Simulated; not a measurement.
# Cu₃Au: reflectivity from infrared to ultraviolet

Auricupride (Cu₃Au) in the cubic space group Pm3̄m, with a = 3.740 Å. The program computed the response with r²SCAN, for independent particles, on a mesh of 12 × 12 × 12 k-points. The carriers enter as a Drude term with a damping of 0.05 eV, which is set by hand.

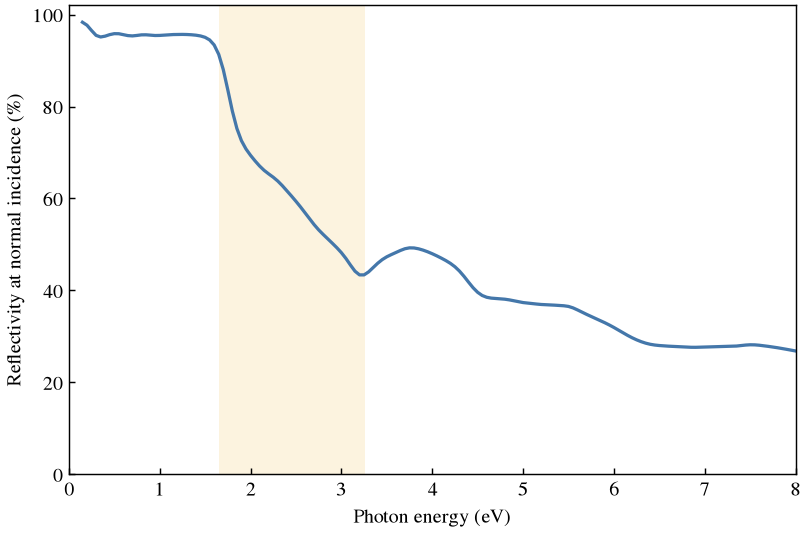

At 0.5 eV the metal reflects 96 % of the light. Within the visible range (shaded) the value runs between 43 and 91 %. Reflectivity falls under one half at 3.0 eV. The carriers alone would have a plasma energy of 7.6 eV; transitions between bands shape the curve as well. The steepest fall, near 1.8 eV, comes with transitions from the filled d bands. r²SCAN puts these too close to the Fermi level, so a measured curve falls at a higher energy.

Local fields are left out. Spin–orbit coupling, sizeable for Au, isn't included.

Measured cost: 3.5 min on 4 threads of AMD EPYC (Zen 3), shared host (SCF and optical response, r2SCAN, Cu3Au, 4 atoms, k-mesh 8×8×8, cutoff 500 eV, dense mesh 12×12×12).
